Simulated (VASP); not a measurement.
# Relaxation around a Li interstitial in Li₂ZnCl₄

A Li interstitial in Li₂ZnCl₄, a crystal with space group Fd3̄m: neutral, in a supercell of 57 atoms. The atoms were relaxed with PBEsol in VASP.

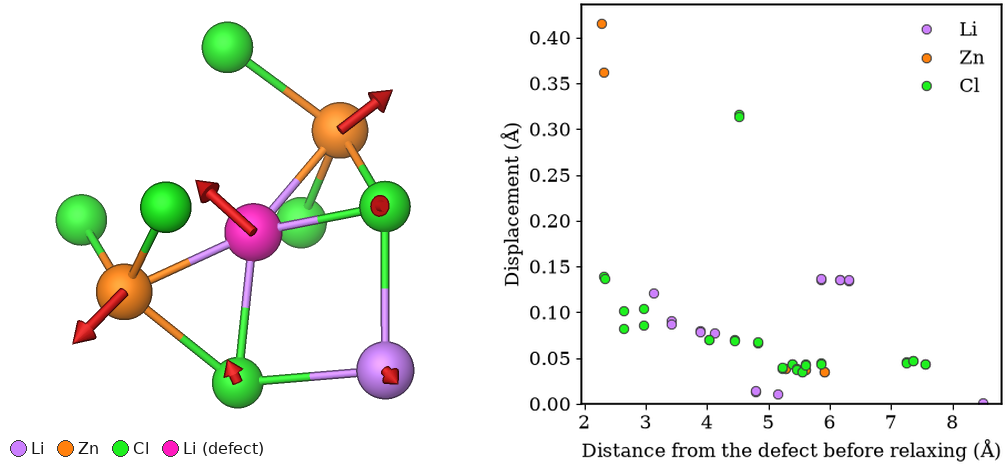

Left: the surroundings of the defect before relaxing, with arrows 3 times as long as the displacements. Right: how far each other atom moves.

The nearest neighbours of the Li atom are two Zn and two Cl. Their distance from it grows from 2.31 to 2.56 Å on average. Four Cl from farther out come as near as that, 2.53–2.55 Å away. Li itself leaves the site's centre by 0.45 Å. The largest displacement of another atom is 0.42 Å; beyond 5.1 Å, half the shortest distance between a defect and its periodic image, no atom moves by more than 0.14 Å.

Measured cost: 7.2 min on 4 MPI ranks of Intel Xeon 6975P-C (Granite Rapids), shared host (VASP, relaxation of atoms, PBEsol, spin-polarised, Li17Zn8Cl32, 57 atoms, k-mesh 1×1×1, cutoff 300 eV).
